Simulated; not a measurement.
# BP (F-43m): B_P, q = −2, part 2 of 2

Aim: the structure, spin and electronic states of B_P in BP (F-43m) with charge −2. The model is a cell of 54 host atoms with 1 P taken out and 1 B put in.

Plane-wave PAW DFT, r2SCAN; relaxation and single points of a defect supercell at fixed charge in a uniform background.

So far: The starting structure; Relaxing the atoms, r2SCAN.

**3. Single point on the relaxed structure**

Level of this step: plane-wave PAW DFT, r2SCAN; single point of a charged defect supercell on the structure relaxed with r2SCAN.

This run also reports how far each state near the gap is spread.

qm2.point/input.yaml reads:

```yaml
crystal:
  checkpoint: "../qm2.relax.run"
  host: checkpoint
total_charge: -2
basis:
  ecutwfc: 500
  xc_grid: 2
hamiltonian:
  xc: r2scan
kpoints:
  mp_grid: { grid: [2, 2, 2], shift: [0.5, 0.5, 0.5] }
scf:
  occupations: { method: fixed }
  max_iter: 60
output:
  forces: true
  eigenvalues: true
  charged_corrections:
    epsilon: 9.31
    static_epsilon: 9.42
    defect_position: [0.25, 0.583333, 0.583333]
  eigenstates: { localisation: true }
  populations: true
checkpoint:
  read: "../qm2.relax.run"
  write: "../qm2.point.run"
  compress: false
  write_wavefunctions: false
  write_every: 100000
```

On the command line:

```console
$ dft run input.yaml --threads 4 --pin off --max-ram 7536MiB --backend cpu --events-out ev --progress --plain --runs-dir out
```

Numbers of over 12 decimals in the logs are rounded to 6 here.

The log of the run:

```text
[...]
crystal.checkpoint: the structure is that of <dir>, a `relax` run, at its step 6: its result, under r2scan at a charge of -2 e; 54 atoms read, 0 with a starting moment; crystal.structure_sha256 for this input is
[...]
Crystal: 54 atoms, lattice volume = 630.197 Å³
Basis set: ecut = 500 eV, 16049 PW (Γ), exchange–correlation on 144×144×144 points (8 copies of the dense FFT grid, shifted against one another)
Bands: 162, of which v1, the nominal top of the filled ones, is band 108 counted from 1 (107 counted from 0)
Symmetry: 1 space group operations
[...]
k-points: 4 of 8 (time reversal used)
[...]
SCF iter   1: F=—  HF=-24126.302552 eV  |F-HF|=—  |Δ(HF+E_count)|=         —  Δρ=5.26e-7  dr2=1.50e-9  dr2_τ=4.03e-11  ethr=2.21e-12  ⟨swp⟩=3.0  Hψ=1529  notcnv=0
[...]
SCF iter   2: F=-24126.302552 eV  HF=-24126.302552 eV  |F-HF|=4.62e-10  |Δ(HF+E_count)|=  7.71e-10  Δρ=3.29e-7  dr2=5.32e-10  dr2_τ=1.26e-11  ethr=1.00e-12  ⟨swp⟩=2.0  Hψ=1096  notcnv=0
SCF 1 converged in 2 iterations: F = -24126.302552 eV  dr2 = 5.32e-10
[...]
SCF converged after 2 iterations
Free energy (F): -24126.302552 eV
[...]
Internal energy: -24126.302552 eV  (E = F + TS)
E sigma→0 (E₀):  -24126.302552 eV
Fermi energy:    9.264368 eV
[...]
--- Forces (eV/Å), atoms counted from 1 ---
  atom   1  B     -0.00093187    -0.00049327     0.00093666
  atom   2  P     -0.00360372    -0.00118901    -0.00001899
  [... 5 atoms left out ...]
  atom   8  P      0.00311887     0.00181638     0.00315534
  [... 1 atom left out ...]
  atom  10  B     -0.00532370    -0.00801495    -0.00528249
  [... 3 atoms left out ...]
  atom  14  P      0.00035912    -0.00179021     0.00197619
  [... 2 atoms left out ...]
  atom  17  B     -0.00454956     0.00431689     0.00359435
  [... 11 atoms left out ...]
  atom  29  B      0.00268036    -0.00497051     0.00284841
  [... 3 atoms left out ...]
  atom  33  B      0.00450962     0.00334073    -0.00462929
  [... 1 atom left out ...]
  atom  35  B      0.00531277     0.00238453     0.00336444
  [... 10 atoms left out ...]
  atom  46  P      0.00360466     0.00046737     0.00226367
  [... 1 atom left out ...]
  atom  48  P      0.00343985     0.00330451    -0.00419266
  [... 3 atoms left out ...]
  atom  52  P     -0.00049687    -0.00315204     0.00192565
  [... 2 atoms left out ...]
  max |Σ_I F_I| component: 2.25e-3 eV/Å
--- Charged-cell corrections in eV (Makov–Payne, q = -2.000 e, ε = 9.310 of the electrons, 9.420 with the ions) ---
[...]
E_corr1          = +1.042108  (monopole, q²α_M/2εL)
  F Makov-Payne    = n/a  (the rows are of the electrons' constant alone; dft place-levels tells what screens the charge)
[...]
--- Band table (eV) ---
[...]
[... further k-points left out ...]
--- Löwdin populations: 54 sites ---
  site symbol       q [e]
     0      B      3.7063
     1      P      4.2757
  [... 5 atoms left out ...]
     7      P      4.2842
  [... 1 atom left out ...]
     9      B      3.3340
  [... 3 atoms left out ...]
    13      P      4.2838
  [... 2 atoms left out ...]
    16      B      3.5847
  [... 11 atoms left out ...]
    28      B      3.5847
  [... 3 atoms left out ...]
    32      B      3.5847
  [... 1 atom left out ...]
    34      B      3.5843
  [... 10 atoms left out ...]
    45      P      4.2842
  [... 1 atom left out ...]
    47      P      4.2837
  [... 3 atoms left out ...]
    51      P      4.2837
  [... 2 atoms left out ...]
  spilling = 0.008384 (of n_electrons = 216.000000)
```

It took 28 s on 4 threads of Arm Neoverse V1, shared host; peak memory 2.6 GiB; 1.8 min of CPU time.

States next to the filling edge at the first k-point, on the run's own zero (eigenstates.tsv). The participation number counts the atoms that a state is spread over, of 54; bands count from 0.

```csv
spin,band,energy (eV),occupation,participation,largest share on,share
both,102,7.766,2.00,41.5,B35,0.04
both,103,8.250,2.00,34.5,B10,0.08
both,104,8.250,2.00,34.5,B10,0.08
both,105,8.633,2.00,12.8,B35,0.19
both,106,9.264,2.00,19.6,B29,0.13
both,107,9.264,2.00,19.6,B10,0.13
both,108,10.860,0.00,51.6,P20,0.03
both,109,10.861,0.00,51.6,P42,0.02
both,110,10.904,0.00,50.5,B37,0.03
both,111,11.195,0.00,46.6,P20,0.03
both,112,11.195,0.00,46.6,B25,0.03
```

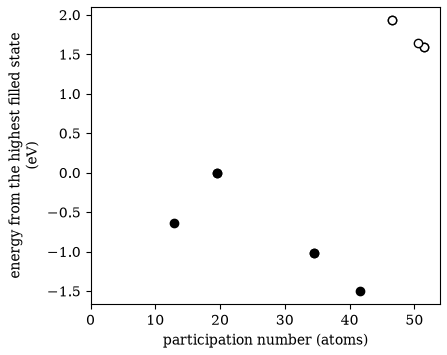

States next to the filling edge at the first k-point: energy against spread. Filled marks are occupied, open marks empty.

Under r2SCAN at the first k-point of a 2×2×2 shifted mesh, the highest filled state is spread over 20 of 54 atoms, and the lowest empty one, 1.60 eV above it, is spread over 52 of 54 atoms.

Löwdin populations of the atoms near the centre, and their excess over far atoms of the same element, which can also hold differences between inequivalent host sites (the log counts sites from 0):

```csv
atom,distance from the centre (Å),electrons,excess
B10,0.01,3.334,-0.375
B17,1.81,3.585,-0.124
B33,1.82,3.585,-0.124
B35,1.82,3.584,-0.125
B29,1.82,3.585,-0.124
P46,3.16,4.284,0.007
P52,3.16,4.284,0.007
P48,3.17,4.284,0.007
```

From the caveats of place-levels on the r2SCAN run of this state at a 2×2×2 shifted mesh, each cut to its opening words:

- charge −2: how wide its charge is, is not read beside other atoms or cores, and a band state would take no correction
- charge −2: its alignment with the host at atomic sites is doubtful: the mean over the far sites moves by +0.1240 eV from their farther parts to their nearer, more than [...]

**4. Summary of results**

```
charge                                                                 : −2
total moment                                                           : none, the run has no spin polarisation
energy gained in the first finished relaxation of this state as set up : 2.30 eV, from the randomly displaced start
largest displacement from the ideal sites                              : 0.15 Å
neighbours of B10                                                      : B 1.82, B 1.82, B 1.82, B 1.82, P 3.17, P 3.17, P 3.17, P 3.17, P 3.17, P 3.17, P 3.17, P 3.17, P 3.17, P 3.17 Å
correction by place-levels, image charge and alignment (r2SCAN)        : 1.34 eV
move of B10 off its site                                               : 0.00 Å
highest filled state at the first k-point                              : spread over 20 of 54 atoms
lowest empty state at the first k-point                                : 1.60 eV above it, spread over 52 of 54 atoms
```

What this shows: At charge −2 the cell relaxes by 2.30 eV from its start (a figure that depends in part on that start) in its first finished relaxation; after the last one (r2SCAN) atoms stand up to 0.15 Å from the ideal sites; at the first k-point the highest filled state is spread over 20 of 54 atoms and the lowest empty one lies 1.60 eV above it. place-levels (r2SCAN) holds charge −2 at 0 μB, and puts (−1/−2) at 0.70 eV above the valence top, with a gap of 1.41 eV. The energy fell by 2.302 eV from the randomly displaced start; against the sites as typed, B35 ends farthest off, by 0.15 Å, once the mean shift is taken out. Keep in mind: r2SCAN makes the gap too small and tends to spread out bound carriers.

[Logs are printed without paths, hosts, clocks, repeated set-up lines and the standing remarks that a program may print on its own settings, such as how far it seeks lower states.]

[Hosts, paths, dates, database ids (printed as entryN), source tags and the programs' standing remarks are cut or masked in the printed files.]

[A defect's name tells the site on which it was built; relaxed atoms can leave that site.]

[For some hosts the program warned that the k-mesh of the response run may be too coarse for force constants and the static dielectric constant; such warnings are not shown here.]
